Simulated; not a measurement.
# The substitutional impurity Cd_Si in Si3N4 (P6_3/m) at charge 0, part 2 of 2

Aim: the structure, spin and electronic states of Cd_Si in Si3N4 (P6_3/m) with charge 0. The model is a cell of 126 host atoms with 1 Si taken out and 1 Cd put in.

Plane-wave PAW DFT, PBEsol; relaxation and single points of a defect supercell.

So far: The structure; Relaxing the atoms, PBEsol.

**2. Relaxing the atoms, PBEsol (continued)**

Level of this step: plane-wave PAW DFT, PBEsol; relaxation of all atoms of a defect supercell; PAW set soft_1.

Step by step:

```
step  energy less that of the first step (eV)  largest force component (eV/Å)
   1                                   0.0000                         13.8105
   2                                  -7.3720                          5.0211
   3                                 -10.1242                          0.5772
   4                                 -10.1667                          0.6753
   5                                 -10.2358                          0.1454
   6                                 -10.2391                          0.1845
   7                                 -10.2449                          0.0861
   8                                 -10.2456                          0.0290
   9                                 -10.2458                          0.0056
```

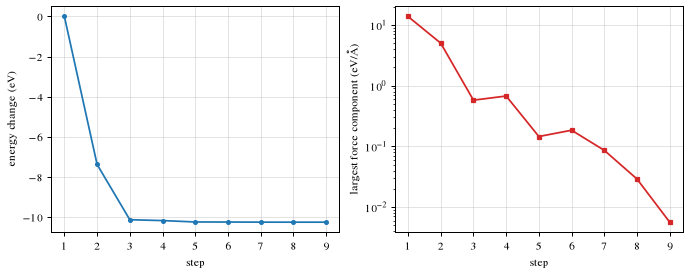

Energy and largest force along the relaxation.

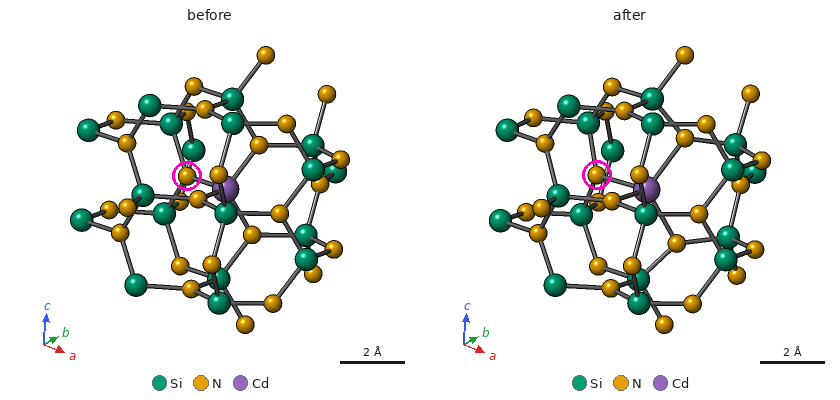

Before and after: the atoms that start within 5 Å of the centre. N67, which moves most, is ringed if it is among them.

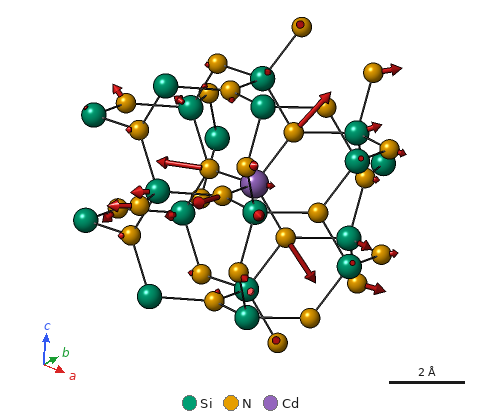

Displacements in the relaxation from the typed sites near the centre, exaggerated, the mean shift taken out; the longest in the cell stands for 0.32 Å.

The atoms that moved most (Å, from the sites as typed, ahead of the random displacement, the mean shift of all atoms taken out):

```
atom      dx      dy      dz  length
 N67  -0.143  -0.285  -0.003   0.319
 N71   0.010   0.189  -0.256   0.318
N113   0.027   0.191   0.252   0.317
 N62   0.243  -0.200   0.007   0.315
 N76   0.021  -0.170  -0.002   0.171
 N35   0.007   0.143  -0.034   0.147
Si52   0.055  -0.132   0.003   0.143
N119   0.007   0.137   0.030   0.141
```

The largest force component ends at 0.0056 eV/Å, within the tolerance of 0.02 eV/Å. The energy fell by 10.25 eV, counted from the randomly displaced start.

Neighbours of Cd44 at the end:

```
atom  distance (Å)
 N71         2.023
N113         2.025
 N67         2.075
 N62         2.078
 Si2         2.927
Si86         2.929
 N83         3.061
Si56         3.103
Si47         3.116
Si89         3.119
```

**3. Single point**

Defect states can disperse in a cell of this size, so the energy is taken again at a 2×2×2 shifted mesh, on the relaxed structure. This run also reports how far each state near the gap is spread, and the spin density at the nuclei.

The sampling is now a 2×2×2 shifted mesh.

q0_M2.point/input.yaml reads:

```yaml
crystal:
  checkpoint: "../q0_M2.relax.run"
  host: checkpoint
basis:
  ecutwfc: 420
  xc_grid: 2
hamiltonian:
  xc: pbesol
  pseudopotentials: { kind: paw, paw: { folder: soft_1 }, xc_functional: pbe }
kpoints:
  mp_grid: { grid: [2, 2, 2], shift: [0.5, 0.5, 0.5] }
magnetization:
  spin_polarized: true
  initial_magnetization: 2
  spin_locking: { lock_magnetization: hard }
scf:
  occupations: { method: fermi_dirac, width: 0.01 }
  max_iter: 80
output:
  forces: true
  eigenvalues: true
  charged_corrections:
    epsilon: [4.29, 4.29, 4.37]
    static_epsilon: [8.29, 8.29, 8.25]
    defect_position: [0.352834, 0.473222, 0.583333]
  eigenstates: { localisation: true }
  populations: true
  efg: {}
  band_densities: [{ bands: [v1, v1] }, { bands: [c1, c1] }]
  write_density: true
  write_potential: true
  volumetric_format: npy
  elf: true
checkpoint:
  read: "../q0_M2.relax.run"
  write: "../q0_M2.point.run"
  compress: false
  write_wavefunctions: false
  write_every: 100000
```

Run with:

```console
dft run input.yaml --threads 8 --pin off --max-ram 15073MiB --backend cpu --events-out ev --progress --plain --runs-dir out
```

Numbers of over 12 decimals in the logs are rounded to 6 here.

Output:

```text
[...]
crystal.checkpoint: the structure is that of <dir>, a `relax` run, at its step 9: its result, under pbesol at a charge of 0 e; 126 atoms read, 0 with a starting moment; crystal.structure_sha256 for this input is
Cd: output.efg is read without spin–orbit coupling, which moves field gradients at and beside such atoms by some per cent and up to a factor of two; PAW files take it under magnetization.noncollinear and magnetization.spin_orbit
[...]
Crystal: 126 atoms, lattice volume = 1318.628 Å³
Basis set: ecut = 420 eV, 25805 PW (Γ), exchange–correlation on 180×180×120 points (8 copies of the dense FFT grid, shifted against one another)
Bands: 423, of which v1, the nominal top of the filled ones, is band 296 counted from 1 (295 counted from 0)
Symmetry: 1 space group operations
[...]
k-points: 4 of 8 (time reversal used)
[...]
Stability of the state it starts from, as read at its close in the collinear treatment: not read negative (Ritz values of 1 − χ₀K, real part plus size of imaginary part, from 1.1 to 1.4, by its mixing steps under no symmetry); [...]
Starting moments: Σ|m| = 2 μB on 126 of 126 sites; this step starts from the density that it was given
[...]
iter 1 solved again at ethr=8.50e-6 eV; its pass at ethr=3.10e-3 eV (dr2=5.03e-2 eV) is discarded
[...]
SCF iter  11: F=-68518.413707 eV  HF=-68518.413707 eV  |F-HF|=2.79e-9  |Δ(HF+E_count)|=   4.09e-9  Δρ=3.89e-7 (↑2.98e-7 ↓3.89e-7)  dr2=4.54e-9  dr2_m=3.80e-10  M=2.000 μB ∫|m|=2.139 μB  ethr=1.24e-11  ⟨swp⟩=7.8  Hψ=16715  notcnv=0
SCF 1 converged in 11 iterations: F = -68518.413707 eV  dr2 = 4.54e-9
[...]
SCF converged after 11 iterations
[...]
Magnetization: 2.0000 μB (297.0000 up, 295.0000 down)
Absolute magnetization: 2.1419 μB (∫|ρ↑−ρ↓|, with the PAW one-centre terms)
[...]
Per-site moments (μB) at R_I (Å): [(-5.0658144815550334e-5, 0.711604), (0.00036984, 0.682553), (-3.1207835587139196e-5, 0.709309), [... 123 left out ...]
Free energy (F): -68518.413707 eV
[...]
Internal energy: -68518.413587 eV  (E = F + TS)
E sigma→0 (E₀):  -68518.413647 eV
Entropy (-TS):   -0.000120 eV (-0.001 meV/atom)
Fermi energy:    8.188365 (↑ 10.453601, ↓ 8.174464) eV
[...]
--- Forces (eV/Å), atoms counted from 1 ---
  atom   1  Si     0.03365125    -0.01883781    -0.00580882
  atom   2  Si     0.01223184    -0.02327131    -0.00408639
  [... 41 atoms left out ...]
  atom  44  Cd    -0.01375170    -0.03355202     0.00917771
  [... 7 atoms left out ...]
  atom  52  Si    -0.00621909     0.08479999    -0.03935845
  [... 3 atoms left out ...]
  atom  56  Si    -0.07191332    -0.03744054    -0.03974865
  [... 5 atoms left out ...]
  atom  62  N      0.01743497    -0.02128449     0.01514414
  [... 4 atoms left out ...]
  atom  67  N     -0.05091768     0.00556066     0.01872217
  [... 3 atoms left out ...]
  atom  71  N      0.00880309     0.07463902    -0.01695105
  [... 11 atoms left out ...]
  atom  83  N      0.00811505     0.02657190    -0.00559856
  [... 2 atoms left out ...]
  atom  86  Si     0.00857373     0.00228848    -0.04737162
  [... 26 atoms left out ...]
  atom 113  N     -0.01935602     0.07111668     0.02147014
  [... 13 atoms left out ...]
  max |Σ_I F_I| component: 1.20e-5 eV/Å
--- PAW observables at the nuclei: V_zz in 10²¹ V/m², potentials from the cell's mean, atoms counted from 1 ---
  [... 2 lines on atoms farther from the defect left out ...]
  atom   2  Si V_zz =    -2.282074   η = 0.6824   by run symmetry: allowed
            electrostatic potential = -1360.434893 V   contact ρ = 12820.485035 e/Å³   contact ρ_s (e/Å³): all electrons -0.077638, valence -0.075497
  [... 82 lines on atoms farther from the defect left out ...]
  atom  44  Cd V_zz =    +6.051652   η = 0.7011   by run symmetry: allowed
[...]
atom  52  Si V_zz =    -0.968633   η = 0.4676   by run symmetry: allowed
[...]
atom  56  Si V_zz =    +1.735423   η = 0.5719   by run symmetry: allowed
[...]
atom  62  N  V_zz =    +4.162077   η = 0.9971   by run symmetry: allowed
[...]
atom  67  N  V_zz =    -3.606515   η = 0.4316   by run symmetry: allowed
[...]
atom  71  N  V_zz =    -2.555305   η = 0.2359   by run symmetry: allowed
[...]
atom  83  N  V_zz =    -4.914303   η = 0.0237   by run symmetry: allowed
[...]
atom  86  Si V_zz =    -2.227676   η = 0.7204   by run symmetry: allowed
[...]
atom 113  N  V_zz =    -2.501181   η = 0.2321   by run symmetry: allowed
[...]
--- Band table (eV; the first three rows and the last of 8) ---
[...]
[... further k-points left out ...]
--- Löwdin populations: 126 sites ---
  site symbol       q [e]    m [muB]
     0     Si      2.6408    -0.0005
     1     Si      2.6804    -0.0035
  [... 41 atoms left out ...]
    43     Cd     18.4331     0.0425
  [... 7 atoms left out ...]
    51     Si      2.6514    -0.0059
  [... 3 atoms left out ...]
    55     Si      2.6589    -0.0092
  [... 5 atoms left out ...]
    61      N      5.8835     0.4935
  [... 4 atoms left out ...]
    66      N      5.9616     0.2653
  [... 3 atoms left out ...]
    70      N      6.0174     0.1445
  [... 11 atoms left out ...]
    82      N      5.9002     0.0017
  [... 2 atoms left out ...]
    85     Si      2.6806    -0.0037
  [... 26 atoms left out ...]
   112      N      6.0142     0.1522
  [... 13 atoms left out ...]
  spilling = 0.013907 (of n_electrons = 592.000000)
--- Band densities, each state counted as filled ---
  window                                       electrons  max residual (eV)  cut levels
  bands: [v1, v1]                    1.000000 + 1.000000             5.9e-5           0
  bands: [c1, c1]                    1.000000 + 1.000000             5.7e-5           0
```

Wall time 6.6 min (8 threads of Arm Neoverse V1, shared host); peak memory 11 GiB.

Under PBEsol at a 2×2×2 shifted mesh the largest force component on this structure is 0.12 eV/Å, so it isn't at rest in these settings.

States next to the filling edge at the first k-point, on the run's own zero (eigenstates.tsv). The participation number counts the atoms that a state is spread over, of 126; bands count from 0.

```
spin  band  energy (eV)  occupation  participation  largest share on  share
down   289        7.766        1.00           26.4               N66   0.09
down   290        7.802        1.00           44.7              N113   0.08
down   291        7.857        1.00           37.5               N64   0.07
down   292        7.974        1.00           42.5               N24   0.07
down   293        8.027        1.00           21.4              N113   0.12
down   294        8.103        1.00           14.9               N62   0.15
down   295        8.242        0.00           13.0               N62   0.20
down   296        8.284        0.00           12.2               N62   0.22
down   297       12.777        0.00           92.6              Si98   0.02
down   298       12.862        0.00          110.4              Si53   0.02
down   299       12.901        0.00           94.3              Si13   0.03
  up   291        7.790        1.00           46.2              N113   0.05
  up   292        7.816        1.00           39.1              N107   0.07
  up   293        7.888        1.00           38.8               N67   0.06
  up   294        7.956        1.00           23.0               N71   0.13
  up   295        7.990        1.00           44.6              N108   0.06
  up   296        8.030        1.00           28.8              N113   0.10
  up   297       12.770        0.00           92.4              Si98   0.02
  up   298       12.854        0.00          110.8              Si53   0.02
  up   299       12.895        0.00           95.0              Si13   0.03
  up   300       13.036        0.00           84.3              Si92   0.03
  up   301       13.063        0.00           88.3              Si56   0.03
```

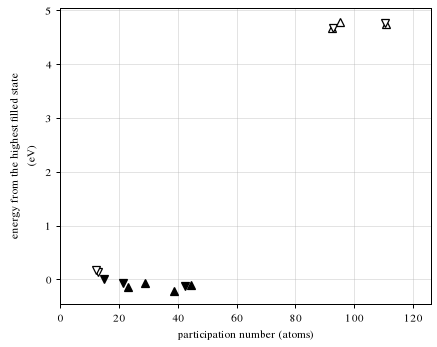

States next to the filling edge at the first k-point: energy against spread. Filled marks are occupied, open marks empty; triangles up and down are the spins.

Under PBEsol at the first k-point of a 2×2×2 shifted mesh, the highest filled state is spin down, spread over 15 of 126 atoms, and the lowest empty one, 0.14 eV above it, is spin down, spread over 13 of 126 atoms.

Löwdin populations of the atoms near the centre, and their excess over far atoms of the same element, which can also hold differences between inequivalent host sites (the log counts sites from 0):

```
atom  distance from the centre (Å)  electrons  excess
Cd44                          0.06     18.433       -
 N67                          2.04      5.962   0.058
 N62                          2.05      5.883  -0.020
N113                          2.05      6.014   0.111
 N71                          2.06      6.017   0.114
Si86                          2.92      2.681   0.039
 Si2                          2.93      2.680   0.039
 N83                          3.09      5.900  -0.003
```

The largest moments in the atoms' spheres: N62 0.31, N67 0.16, N113 0.09, N71 0.09, N104 0.06, N20 0.06 μB.

Contact couplings A = (2/3) μ0 ge μB gN μN ρs / (2S h), for each element's most abundant magnetic isotope:

```
atom  isotope  distance from the centre (Å)  contact spin density (e/Å³)  A (MHz)
Cd44    111Cd                          0.06                        -1.32     93.0
Si52     29Si                          3.15                       -0.140      9.2
Si56     29Si                          3.10                       -0.131      8.6
 N62      14N                          2.05                        0.233      5.6
Si49     29Si                          3.16                      -0.0818      5.4
Si86     29Si                          2.92                      -0.0811      5.3
Si91     29Si                          3.15                      -0.0795      5.2
 Si2     29Si                          2.93                      -0.0776      5.1
Si89     29Si                          3.16                      -0.0531      3.5
Si47     29Si                          3.17                      -0.0502      3.3
```

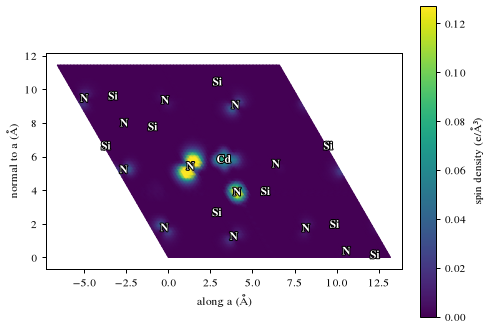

Spin density in the ab plane at fractional z = 0.583, through the centre, with atoms of Si and Cd and N within 0.45 Å of it.

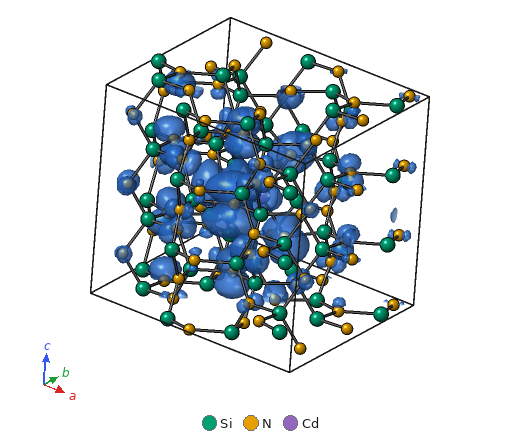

Surface of spin density = 0.0076 e/Å³, which holds about 70 % of the integral of its size.

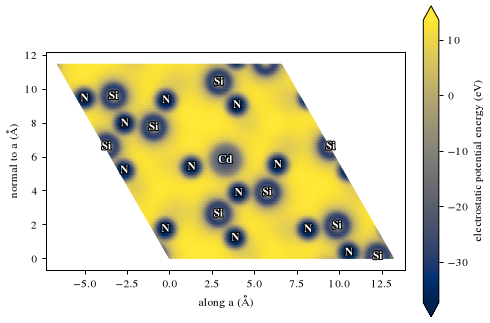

Electrostatic potential energy in the ab plane at fractional z = 0.583, through the centre, with atoms of Si and Cd and N within 0.45 Å of it. With pseudopotentials it is smooth inside the atoms' cores, unlike the true potential.

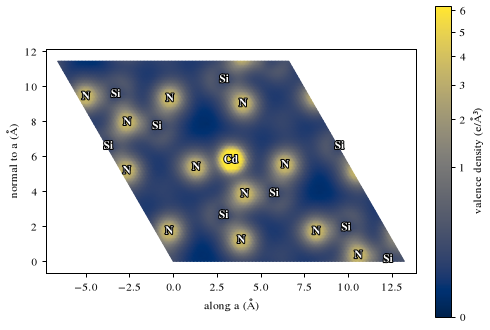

Valence density in the ab plane at fractional z = 0.583, through the centre, with atoms of Si and Cd and N within 0.45 Å of it. It is the smooth field of the valence electrons, not physical close to the nuclei. The colour scale is stretched toward low values.

From the caveats of place-levels on the PBEsol run of this state at a 2×2×2 shifted mesh, each cut to its opening words:

- charge 0 (2 μB): its displacements don't fall off away from the defect: farther atoms stand 0.027 Å off the host's places

**4. Results**

```json
{"charge": "0", "total moment": "2.00 μB, locked in the input", "energy gained in the first finished relaxation of this state as set up": "10.25 eV, from the randomly displaced start", "largest displacement from the ideal sites": "0.32 Å", "neighbours of Cd44": "N 2.02, N 2.02, N 2.07, N 2.08, Si 2.93, Si 2.93 Å", "move of Cd44 off its site": "0.06 Å", "highest filled state at the first k-point": "spin down, spread over 15 of 126 atoms", "lowest empty state at the first k-point": "0.14 eV above it, spin down, spread over 13 of 126 atoms", "largest moment in an atom's sphere": "0.31 μB on N62", "largest contact hyperfine coupling": "93 MHz (111Cd, Cd44)"}
```

In words: At charge 0 the cell relaxes by 10.25 eV from its start (a figure that depends in part on that start) in its first finished relaxation; after the last one (PBEsol) atoms stand up to 0.32 Å from the ideal sites; at the first k-point the highest filled state is spread over 15 of 126 atoms and the lowest empty one lies 0.14 eV above it. place-levels (PBEsol) holds charge 0 at 2 μB (lowest) and 0 μB (0.09 eV over the lowest), and puts (+1/0) at -0.15 eV (with band filling) and (0/−1) at 0.22 eV above the valence top, with a gap of 4.19 eV. The energy fell by 10.246 eV from the randomly displaced start; against the sites as typed, N67 ends farthest off, by 0.32 Å, once the mean shift is taken out. Limits: the images are only 8.7 Å apart; PBEsol makes the gap too small and tends to spread out bound carriers; spin–orbit coupling, which can matter with heavy atoms, is left out; force components of up to 0.12 eV/Å remain in a run at the final settings.

[Logs are printed without paths, hosts, clocks, repeated set-up lines and the standing remarks that a program may print on its own settings, such as how far it seeks lower states.]

[Hosts, paths, dates, database ids (printed as entryN), source tags and the programs' standing remarks are cut or masked in the printed files.]

[A defect's name tells the site on which it was built; relaxed atoms can leave that site.]

[For some hosts the program warned that the k-mesh of the response run may be too coarse for force constants and the static dielectric constant; such warnings are not shown here.]
